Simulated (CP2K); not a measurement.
**HNC (hydrogen isocyanide): B3LYP/6-31G(d) (spherical functions)**

What is the vertical ionisation energy of HNC (hydrogen isocyanide) at B3LYP/6-31G* (spherical functions)? 

Program for the calculation: CP2K 2026.2.

2 further runs of the same task are left out: 2 that didn't finish.

**What was measured.**

From NIST CCCBDB, for the gas: dipole moment 3.05 D.

How close the calculation comes is told below.

**1. The molecule**

The species is HNC (3 atoms), meant as a singlet with charge 0. SMILES: `[C-]#[NH+]`. Geometry: relaxed at PBE0-D4/def2-TZVP.

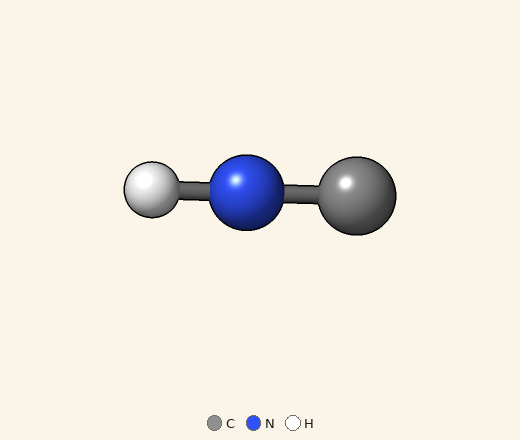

Viewed from a chosen angle; carbon grey, nitrogen blue, hydrogen white.

**2. A single-point energy at B3LYP/6-31G(d) (spherical functions)**

Input file run.inp:

```
&global
 project_name run
 run_type ENERGY
 print_level MEDIUM
&end global

&force_eval
 method Quickstep
 &dft
  basis_set_file_name ./6_31gs.basis
  potential_file_name POTENTIAL
  &qs
   method GAPW
   eps_default 1.0E-10
  &end qs
  &mgrid
   cutoff 280
   rel_cutoff 50
   ngrids 4
  &end mgrid
  &poisson
   periodic NONE
   poisson_solver WAVELET
  &end poisson
  &scf
   scf_guess ATOMIC
   eps_scf 1.0E-07
   max_scf 100
   added_mos 10
   &diagonalization
    algorithm STANDARD
   &end diagonalization
   &mixing
    method DIRECT_P_MIXING
    alpha 0.4
   &end mixing
  &end scf
  &xc
   &xc_functional
    &hyb_gga_xc_b3lyp
    &end hyb_gga_xc_b3lyp
   &end xc_functional
   &hf
    fraction 0.2
    &screening
     eps_schwarz 1.0E-10
    &end screening
    &memory
     max_memory 1050
    &end memory
   &end hf
  &end xc
  &print
   &moments
    periodic F
    reference COM
    max_moment 1
   &end moments
   &mo ON
    energies T
    occupation_numbers T
    ndigits 6
    &each
     qs_scf 0
    &end each
    add_last NUMERIC
   &end mo
   &lowdin ON
   &end lowdin
   &hirshfeld OFF
   &end hirshfeld
   &mo_molden ON
    ndigits 8
   &end mo_molden
  &end print
 &end dft
 &subsys
  &cell
   abc 11.7 11.7 11.7
   periodic NONE
  &end cell
  &coord
   C     -0.623470     0.883520    -0.241540
   N      0.031410    -0.044070     0.012200
   H      0.592060    -0.839450     0.229340
  &end coord
  &topology
   &center_coordinates
   &end center_coordinates
  &end topology
  &kind C
   basis_set 6-31Gs
   potential ALL
   lebedev_grid 194
   radial_grid 100
  &end kind
  &kind N
   basis_set 6-31Gs
   potential ALL
   lebedev_grid 194
   radial_grid 100
  &end kind
  &kind H
   basis_set 6-31Gs
   potential ALL
   lebedev_grid 194
   radial_grid 100
  &end kind
 &end subsys
&end force_eval
```

Command:

```bash
OMP_NUM_THREADS=1 cp2k.psmp -i run.inp -o run.out
```

Log:

```text
CP2K| version string:                                       CP2K version 2026.2
[...]
 GLOBAL| Method name                                                        CP2K
[...]
 GLOBAL| Run type                                                         ENERGY
[...]
 DFT| Spin restricted Kohn-Sham (RKS) calculation                            RKS
 DFT| Multiplicity                                                             1
[...]
 DFT| Charge                                                                   0
[...]
 FUNCTIONAL| HYB_GGA_XC_B3LYP:
[...]
 QS| Method:                                                                GAPW
[...]
 QS| Density cutoff [a.u.]:                                                140.0
[...]
 QS| Relative density cutoff [a.u.]:                                        25.0
[...]
                             - Atoms:                                          3
[...]
                             - Spherical basis functions:                     30
[...]
 Number of electrons:                                                         14
[...]
     1 P_Mix/Diag. 0.40E+00    2.0     0.47717497       -93.6453396917 -9.36E+01
[...]
    13 DIIS/Diag.  0.94E-07    1.1     0.00000002       -93.3927625954 -4.83E-13
  *** SCF run converged in    13 steps ***
[...]
  Overlap energy of the core charge distribution:               0.00002361560412
  Self energy of the core charge distribution:                -78.32279732110520
  Core Hamiltonian energy:                                    -14.36082709207358
  Hartree energy:                                              29.10120999041361
  Exchange-correlation energy:                                 -3.86036685672196
  Hartree-Fock Exchange energy:                                -2.41557658868260
[...]
                     Mulliken Population Analysis
 #  Atom  Element  Kind  Atomic population                           Net charge
       1     C        1          5.968895                              0.031105
       2     N        2          7.393611                             -0.393611
       3     H        3          0.637494                              0.362506
 # Total charge                             14.000000                  0.000000
[...]
  Dipole moment [Debye]
    X=  0.1675238E+01 Y= -0.2375451E+01 Z=  0.6488920E+00  Total=      2.9782970
 ENERGY| Total FORCE_EVAL ( QS ) energy [hartree]            -93.392762595359244
[...]
```

It took 16 s on 1 thread of Arm Neoverse V2, shared host; peak memory 0.77 GiB.

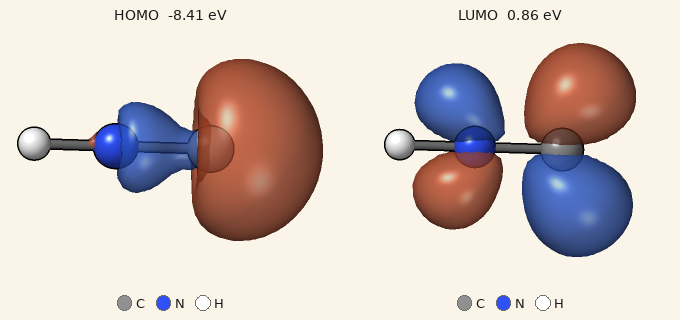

Frontier orbitals of this run, surfaces at ±0.2 Å^-3/2.

**3. The doublet cation, same level**

Input file molecule.xyz:

```xyz
3

C     -0.623470     0.883520    -0.241540
N      0.031410    -0.044070     0.012200
H      0.592060    -0.839450     0.229340
```

Input file run.inp:

```
&GLOBAL
   PROJECT run
   RUN_TYPE ENERGY
   PRINT_LEVEL MEDIUM
&END GLOBAL

&FORCE_EVAL
   METHOD Quickstep
   &DFT
      BASIS_SET_FILE_NAME ./6_31gs.basis
      POTENTIAL_FILE_NAME POTENTIAL
      CHARGE 1
      MULTIPLICITY 2
      LSD T
      ! Quickstep
      &QS
         METHOD GAPW
         EPS_DEFAULT 1.0E-10
      &END QS
      &MGRID
         CUTOFF 280
         REL_CUTOFF 50
         NGRIDS 4
      &END MGRID
      &POISSON
         PERIODIC NONE
         POISSON_SOLVER WAVELET
      &END POISSON
      ! SCF settings
      &SCF
         SCF_GUESS ATOMIC
         EPS_SCF 1.0E-06
         MAX_SCF 50
         &OT
            MINIMIZER DIIS
            PRECONDITIONER FULL_ALL
         &END OT
         &OUTER_SCF
            EPS_SCF 1.0E-06
            MAX_SCF 8
         &END OUTER_SCF
      &END SCF
      &XC
         &XC_FUNCTIONAL
            &HYB_GGA_XC_B3LYP
            &END HYB_GGA_XC_B3LYP
         &END XC_FUNCTIONAL
         ! exact exchange
         &HF
            FRACTION 0.2
            &SCREENING
               EPS_SCHWARZ 1.0E-10
            &END SCREENING
            &MEMORY
               MAX_MEMORY 1050
            &END MEMORY
         &END HF
      &END XC
      &PRINT
         &MOMENTS
            PERIODIC F
            REFERENCE COM
            MAX_MOMENT 1
         &END MOMENTS
         &MO_CUBES
            NLUMO 5
            NHOMO -1
            WRITE_CUBE F
         &END MO_CUBES
         &LOWDIN ON
         &END LOWDIN
         &HIRSHFELD OFF
         &END HIRSHFELD
      &END PRINT
   &END DFT
   ! atoms, cell and kinds
   &SUBSYS
      ! box in angstrom
      &CELL
         ABC 11.7 11.7 11.7
         PERIODIC NONE
      &END CELL
      &TOPOLOGY
         COORD_FILE_NAME molecule.xyz
         COORD_FILE_FORMAT XYZ
         &CENTER_COORDINATES
         &END CENTER_COORDINATES
      &END TOPOLOGY
      &KIND C
         BASIS_SET 6-31Gs
         POTENTIAL ALL
         LEBEDEV_GRID 194
         RADIAL_GRID 100
      &END KIND
      &KIND N
         BASIS_SET 6-31Gs
         POTENTIAL ALL
         LEBEDEV_GRID 194
         RADIAL_GRID 100
      &END KIND
      &KIND H
         BASIS_SET 6-31Gs
         POTENTIAL ALL
         LEBEDEV_GRID 194
         RADIAL_GRID 100
      &END KIND
   &END SUBSYS
&END FORCE_EVAL
```

Command:

```bash
OMP_NUM_THREADS=1 cp2k.psmp run.inp > run.out
```

Log:

```text
CP2K| version string:                                       CP2K version 2026.2
[...]
 GLOBAL| Method name                                                        CP2K
[...]
 GLOBAL| Run type                                                         ENERGY
[...]
 DFT| Spin unrestricted (spin-polarized) Kohn-Sham calculation               UKS
 DFT| Multiplicity                                                             2
[...]
 DFT| Charge                                                                   1
[...]
 FUNCTIONAL| HYB_GGA_XC_B3LYP:
[...]
 QS| Method:                                                                GAPW
[...]
 QS| Density cutoff [a.u.]:                                                140.0
[...]
 QS| Relative density cutoff [a.u.]:                                        25.0
[...]
                             - Atoms:                                          3
[...]
                             - Spherical basis functions:                     30
[...]
 Number of electrons:                                                          7
[...]
     1 OT DIIS     0.15E+00    2.6     0.26286121       -86.7894281366 -8.68E+01
[...]
    10 OT DIIS     0.15E+00    1.8     0.00000097       -92.9520056514 -1.73E-10
  *** SCF run converged in    10 steps ***
[...]
  Overlap energy of the core charge distribution:               0.00002361560412
  Self energy of the core charge distribution:                -78.32279732110520
  Core Hamiltonian energy:                                    -14.74478759593719
  Hartree energy:                                              29.56682596611567
  Exchange-correlation energy:                                 -3.57476862630351
  Hartree-Fock Exchange energy:                                -2.35152400292664
[...]
                     Mulliken Population Analysis
 #  Atom  Element  Kind  Atomic population (alpha,beta) Net charge  Spin moment
       1     C        1         3.268902     2.078780     0.652318     1.190122
       2     N        2         3.467844     3.680191    -0.148035    -0.212346
       3     H        3         0.263253     0.241029     0.495717     0.022224
 # Total charge and spin        7.000000     6.000000     1.000000     1.000000
[...]
  Dipole moment [Debye]
    X=  0.2950918E+00 Y= -0.4199184E+00 Z=  0.1142122E+00  Total=      0.5257900
[...]
 WARNING : did not converge in ot_eigensolver
 number of iterations          299  exceeded maximum
 current gradient / target gradient   1.9019531370620293E-004  /    1.0000000000000001E-005
[...]
 HOMO - LUMO gap [eV] :    4.576281
 ENERGY| Total FORCE_EVAL ( QS ) energy [hartree]            -92.952005651398409
[...]
```

Wall time 1.9 min (1 thread of Arm Neoverse V2, shared host); peak memory 0.96 GiB.

**4. What came out**

At B3LYP/6-31G* (spherical functions):

```
                                          quantity         value
                         singlet HNC: total energy  -93.39276 Eh
                        singlet HNC: dipole moment        2.98 D
                          singlet HNC: HOMO energy      -8.41 eV
                          singlet HNC: LUMO energy       0.86 eV
                        singlet HNC: HOMO–LUMO gap       9.27 eV
                      doublet cation: total energy  -92.95201 Eh
doublet cation: HOMO energy (highest over α and β)     -19.76 eV
 doublet cation: LUMO energy (lowest over α and β)     -15.19 eV
                              doublet cation: ⟨S²⟩         0.778
vertical ionisation energy (to the doublet cation)     11.994 eV
```

In words: The vertical ionisation energy comes to 11.99 eV (277 kcal/mol). The negative HOMO energy of the first species, 8.41 eV, lies 3.58 eV below that difference. At B3LYP/6-31G*: Experiment gives 3.05 D for the dipole moment (NIST CCCBDB), so the computed value is 0.07 D (2.4 %) too low.
